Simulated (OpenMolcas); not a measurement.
**Run report: Fe⁴⁺, multiconfigurational calculation**

Fe⁴⁺, among 6 point charges of −2.2 e at 2.22 Å, octahedron (Oh), whose field is part of the energies. Computed at this level: state-averaged SS-CASPT2, IPEA shift 0.25, imaginary shift 0.1 hartree, closed shells 3s 3p correlated, active space 4 electrons in the shell 3d, basis ANO-RCC-VDZP, DKH2 scalar Hamiltonian, spin-orbit coupling by RASSI with atomic mean-field integrals (OpenMolcas).

**Input**
```
&GATEWAY
Coord
1

Fe 0.0 0.0 0.0
Basis=ANO-RCC-VDZP
Group=XYZ
NoMove
AngMom=0.0 0.0 0.0
AMFI
XField
3 Angstrom 0
2.220000 0.000000 0.000000 -2.200000
0.000000 2.220000 0.000000 -2.200000
0.000000 0.000000 2.220000 -2.200000
&SEWARD
&RASSCF
FileOrb=start.orb
Symmetry=1
Spin=5
nActEl=4 0 0
Inactive=3 6
Ras2=5 0
CIRoot=5 5 1
SDav=5
CIMx=300
Iter=120 100
PrWF=0.3
OrbListing=Nothing
MaxOrb=0
>>> COPY $Project.JobIph JOB001
&RASSCF
FileOrb=start.orb
Symmetry=1
Spin=3
nActEl=4 0 0
Inactive=3 6
Ras2=5 0
CIRoot=45 45 1
SDav=45
CIMx=300
Iter=120 100
PrWF=0.3
OrbListing=Nothing
MaxOrb=0
>>> COPY $Project.JobIph JOB002
&RASSCF
FileOrb=start.orb
Symmetry=1
Spin=1
nActEl=4 0 0
Inactive=3 6
Ras2=5 0
CIRoot=50 50 1
SDav=50
CIMx=300
Iter=120 100
PrWF=0.3
OrbListing=Nothing
MaxOrb=0
>>> COPY $Project.JobIph JOB003
&RASSI
NrOfJobIphs=3 5 45 50
1 2 3 4 5
1 2 3 4 5 6 7 8 9 10 11 12 13 14 15 16 17 18 19 20 21 22 23 24 25 26 27
28 29 30 31 32 33 34 35 36 37 38 39 40 41 42 43 44 45
1 2 3 4 5 6 7 8 9 10 11 12 13 14 15 16 17 18 19 20 21 22 23 24 25 26 27
28 29 30 31 32 33 34 35 36 37 38 39 40 41 42 43 44 45 46 47 48 49 50
IphNames
JOB001
JOB002
JOB003
EJob
SpinOrbit
DIPRint=1.0
SOCoupling=1000.0
Subsets=2
Property=9
'ANGMOM' 1 'ANGMOM' 2 'ANGMOM' 3 'MLTPL  1' 1 'MLTPL  1' 2 'MLTPL  1' 3
'AMFI' 1 'AMFI' 2 'AMFI' 3
SOProperty=3
'ANGMOM' 1 'ANGMOM' 2 'ANGMOM' 3
>>> COPY JOB001 $Project.JobIph
&CASPT2
Multistate=5 1 2 3 4 5
NoMult
Frozen=2 3
IPEA=0.25
Imaginary=0.1
MaxIter=60
WThr=0.0 0.3 0.05
PrWF=0.5
NoMix
>>> COPY JOB002 $Project.JobIph
&CASPT2
Multistate=45 1 2 3 4 5 6 7 8 9 10 11 12 13 14 15 16 17 18 19 20 21 22
23 24 25 26 27 28 29 30 31 32 33 34 35 36 37 38 39 40 41 42 43 44 45
NoMult
Frozen=2 3
IPEA=0.25
Imaginary=0.1
MaxIter=60
WThr=0.0 0.3 0.05
PrWF=0.5
NoMix
>>> COPY JOB003 $Project.JobIph
&CASPT2
Multistate=50 1 2 3 4 5 6 7 8 9 10 11 12 13 14 15 16 17 18 19 20 21 22
23 24 25 26 27 28 29 30 31 32 33 34 35 36 37 38 39 40 41 42 43 44 45 46
47 48 49 50
NoMult
Frozen=2 3
IPEA=0.25
Imaginary=0.1
MaxIter=60
WThr=0.0 0.3 0.05
PrWF=0.5
NoMix
```

The file start.orb holds starting orbitals from an earlier step. A driver script formed the levels outside the program, from RASSI's spin-orbit matrix and the CASPT2 energies (for multi-state variants, the effective Hamiltonian), averaged over the components of each term or state. The log and the time are those of the CASPT2 step.

Launched with:
```bash
OMP_NUM_THREADS=1 MOLCAS_MEM=1689 MOLCAS_PROJECT=a pymolcas a.inp > a.log  # once for each step of the input, in one work folder
```

**The program's output (extracts)**
```
--- CASPT2 ---
Orbital specifications:
      -----------------------

      Symmetry species                           1   2
                                                ag  au
      Frozen orbitals                            2   3
      Inactive orbitals                          1   3
      Active orbitals                            5   0
      Secondary orbitals                         7  13
      Deleted orbitals                           0   0
      Number of basis functions                 15  19
Type of calculation                        SS-CASPT2
      Fock operator                              state-specific
      IPEA shift                                 0.25
      Real shift                                 0.00
      Imaginary shift                            0.10
      The input orbitals will be transformed to quasi-canonical
Reference energy:       -1280.0890472636
      E2 (Non-variational):      -0.2297032783
      Shift correction:          -0.0000476194
      E2 (Variational):          -0.2297508977
      Total energy:           -1280.3187981613
      Residual norm:              0.0000002339
      Reference weight:           0.96931
      Contributions to the CASPT2 correlation energy
      Active & Virtual Only:         -0.0247438411
      One Inactive Excited:          -0.1141154666
      Two Inactive Excited:          -0.0908439706
Reference energy:       -1280.0890472636
      E2 (Non-variational):      -0.2296383422
      Shift correction:          -0.0000475260
      E2 (Variational):          -0.2296858683
      Total energy:           -1280.3187331319
      Residual norm:              0.0000002328
      Reference weight:           0.96934
      Contributions to the CASPT2 correlation energy
      Active & Virtual Only:         -0.0247441009
      One Inactive Excited:          -0.1140484983
      Two Inactive Excited:          -0.0908457430
::    CASPT2 Root  1     Total energy:  -1280.31879816
::    CASPT2 Root  2     Total energy:  -1280.31873313
::    CASPT2 Root  3     Total energy:  -1280.31198773
::    CASPT2 Root  4     Total energy:  -1280.31198773
::    CASPT2 Root  5     Total energy:  -1280.31195559
--- CASPT2 ---
Orbital specifications:
      -----------------------

      Symmetry species                           1   2
                                                ag  au
      Frozen orbitals                            2   3
      Inactive orbitals                          1   3
      Active orbitals                            5   0
      Secondary orbitals                         7  13
      Deleted orbitals                           0   0
      Number of basis functions                 15  19
Type of calculation                        SS-CASPT2
      Fock operator                              state-specific
      IPEA shift                                 0.25
      Real shift                                 0.00
      Imaginary shift                            0.10
      The input orbitals will be transformed to quasi-canonical
Reference energy:       -1279.9686640701
      E2 (Non-variational):      -0.2308460409
      Shift correction:          -0.0000505080
      E2 (Variational):          -0.2308965489
      Total energy:           -1280.1995606190
      Residual norm:              0.0000001000
      Reference weight:           0.96890
      Contributions to the CASPT2 correlation energy
      Active & Virtual Only:         -0.0235187203
      One Inactive Excited:          -0.1216317206
      Two Inactive Excited:          -0.0856956001
Reference energy:       -1279.9686640701
      E2 (Non-variational):      -0.2308439089
      Shift correction:          -0.0000505761
      E2 (Variational):          -0.2308944850
      Total energy:           -1280.1995585551
      Residual norm:              0.0000001004
      Reference weight:           0.96889
      Contributions to the CASPT2 correlation energy
      Active & Virtual Only:         -0.0235376367
      One Inactive Excited:          -0.1216239746
      Two Inactive Excited:          -0.0856822976
::    CASPT2 Root  1     Total energy:  -1280.19956062
::    CASPT2 Root  2     Total energy:  -1280.19955856
::    CASPT2 Root  3     Total energy:  -1280.19953709
::    CASPT2 Root  4     Total energy:  -1280.19816695
::    CASPT2 Root  5     Total energy:  -1280.19839242
::    CASPT2 Root  6     Total energy:  -1280.19496762
::    CASPT2 Root  7     Total energy:  -1280.19506528
::    CASPT2 Root  8     Total energy:  -1280.19495311
::    CASPT2 Root  9     Total energy:  -1280.19507790
::    CASPT2 Root 10     Total energy:  -1280.19518354
::    CASPT2 Root 11     Total energy:  -1280.19520090
::    CASPT2 Root 12     Total energy:  -1280.19481772
::    CASPT2 Root 13     Total energy:  -1280.19480471
::    CASPT2 Root 14     Total energy:  -1280.19483500
::    CASPT2 Root 15     Total energy:  -1280.19100304
::    CASPT2 Root 16     Total energy:  -1280.18832675
::    CASPT2 Root 17     Total energy:  -1280.18780138
::    CASPT2 Root 18     Total energy:  -1280.18829668
::    CASPT2 Root 19     Total energy:  -1280.18022596
::    CASPT2 Root 20     Total energy:  -1280.18016073
::    CASPT2 Root 21     Total energy:  -1280.18053342
::    CASPT2 Root 22     Total energy:  -1280.17707064
::    CASPT2 Root 23     Total energy:  -1280.17364095
::    CASPT2 Root 24     Total energy:  -1280.17353376
::    CASPT2 Root 25     Total energy:  -1280.17369647
::    CASPT2 Root 26     Total energy:  -1280.17288957
::    CASPT2 Root 27     Total energy:  -1280.17286317
::    CASPT2 Root 28     Total energy:  -1280.16740723
::    CASPT2 Root 29     Total energy:  -1280.16745097
::    CASPT2 Root 30     Total energy:  -1280.16743613
--- CASPT2 ---
Orbital specifications:
      -----------------------

      Symmetry species                           1   2
                                                ag  au
      Frozen orbitals                            2   3
      Inactive orbitals                          1   3
      Active orbitals                            5   0
      Secondary orbitals                         7  13
      Deleted orbitals                           0   0
      Number of basis functions                 15  19
Type of calculation                        SS-CASPT2
      Fock operator                              state-specific
      IPEA shift                                 0.25
      Real shift                                 0.00
      Imaginary shift                            0.10
      The input orbitals will be transformed to quasi-canonical
Reference energy:       -1279.9087756523
      E2 (Non-variational):      -0.2320299749
      Shift correction:          -0.0000506147
      E2 (Variational):          -0.2320805896
      Total energy:           -1280.1408562419
      Residual norm:              0.0000000646
      Reference weight:           0.96871
      Contributions to the CASPT2 correlation energy
      Active & Virtual Only:         -0.0221386535
      One Inactive Excited:          -0.1276212598
      Two Inactive Excited:          -0.0822700616
Reference energy:       -1279.9087756523
      E2 (Non-variational):      -0.2318113988
      Shift correction:          -0.0000504072
      E2 (Variational):          -0.2318618060
      Total energy:           -1280.1406374583
      Residual norm:              0.0000000669
      Reference weight:           0.96878
      Contributions to the CASPT2 correlation energy
      Active & Virtual Only:         -0.0221048255
      One Inactive Excited:          -0.1275030026
      Two Inactive Excited:          -0.0822035707
::    CASPT2 Root  1     Total energy:  -1280.14085624
::    CASPT2 Root  2     Total energy:  -1280.14063746
::    CASPT2 Root  3     Total energy:  -1280.14012000
::    CASPT2 Root  4     Total energy:  -1280.14031044
::    CASPT2 Root  5     Total energy:  -1280.14021780
::    CASPT2 Root  6     Total energy:  -1280.13914454
::    CASPT2 Root  7     Total energy:  -1280.13920165
::    CASPT2 Root  8     Total energy:  -1280.13922342
::    CASPT2 Root  9     Total energy:  -1280.13917445
::    CASPT2 Root 10     Total energy:  -1280.13873846
::    CASPT2 Root 11     Total energy:  -1280.13777693
::    CASPT2 Root 12     Total energy:  -1280.13727792
::    CASPT2 Root 13     Total energy:  -1280.13731424
::    CASPT2 Root 14     Total energy:  -1280.14143994
::    CASPT2 Root 15     Total energy:  -1280.14125304
::    CASPT2 Root 16     Total energy:  -1280.14135388
::    CASPT2 Root 17     Total energy:  -1280.13748284
::    CASPT2 Root 18     Total energy:  -1280.13751372
::    CASPT2 Root 19     Total energy:  -1280.12965633
::    CASPT2 Root 20     Total energy:  -1280.12974928
::    CASPT2 Root 21     Total energy:  -1280.13007823
::    CASPT2 Root 22     Total energy:  -1280.12617475
::    CASPT2 Root 23     Total energy:  -1280.12533085
::    CASPT2 Root 24     Total energy:  -1280.09756517
::    CASPT2 Root 25     Total energy:  -1280.09786687
::    CASPT2 Root 26     Total energy:  -1280.08880065
::    CASPT2 Root 27     Total energy:  -1280.08903113
::    CASPT2 Root 28     Total energy:  -1280.08899635
::    CASPT2 Root 29     Total energy:  -1280.06295887
::    CASPT2 Root 30     Total energy:  -1280.06326155
```

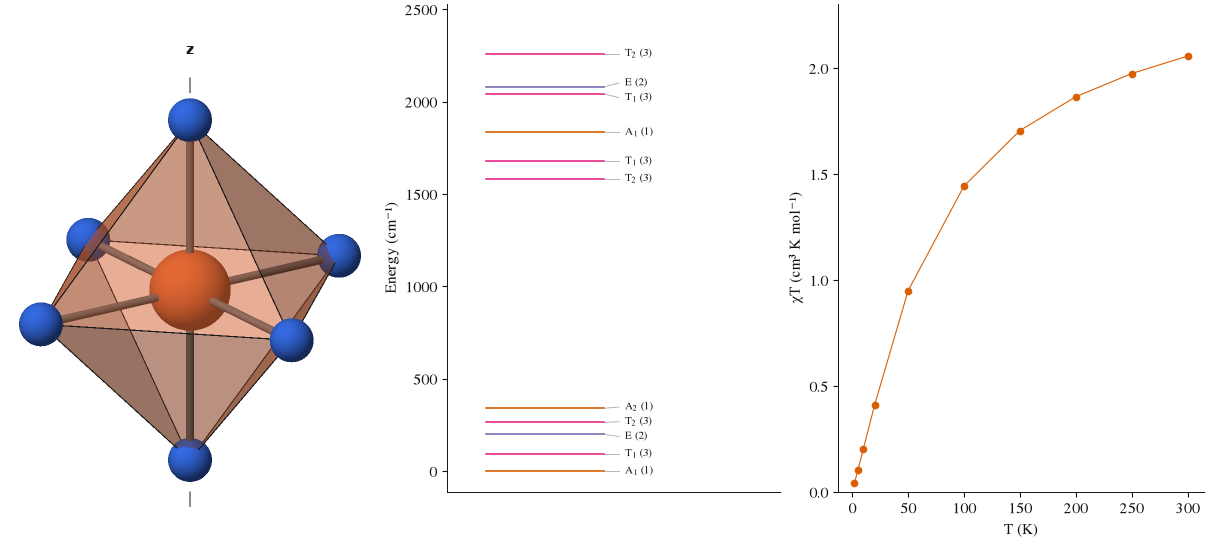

Figure 1. Fe⁴⁺ (3d⁴) among 6 point charges of −2.2 e at 2.22 Å, arranged as: octahedron (Oh), with its levels and susceptibility. Labels give the representation in O, Td, D4 or D3 as the site allows (double group for half-integer spin) where it could be assigned and, in brackets, the degeneracy; spin-free states, where drawn, share the zero of the spin-orbit levels. Powder susceptibility by Van Vleck's formula. The ground level is A₁, non-degenerate, 100 % from states of spin multiplicity 5. The next level lies at 94 cm⁻¹ (T₁). χT is 0.0410 cm³ K mol⁻¹ at 2 K and 2.06 at 300 K, an effective moment of 4.06 μB.

**Summary**

- outcome: converged; degenerate states are split by up to 463 cm⁻¹
- energy of the lowest spin-free term: −1280.31877 hartree
- energy of the lowest spin-orbit level: −1280.32042 hartree
- CASPT2 correlation energy: −0.2297 hartree
- largest spread among components of a term: 463.3 cm⁻¹
- lowest reference weight: 0.957
- hardware: 1 thread of Arm Neoverse V2, 24 GiB of memory available, shared host
- wall time: 7.4 s

**Notes**

The components of ³T1, which symmetry makes degenerate, are split by 463 cm⁻¹ in CASPT2, and those of 12 more by over 50 cm⁻¹. This is an artefact; the levels of such states rest on averages and are uncertain by about as much. To bear in mind: orbital doublet at a regular site, Jahn-Teller distortion not allowed for; point charges lack covalency, field too small at true ligand charges; small active space favours high spin, ground spin may be wrong.
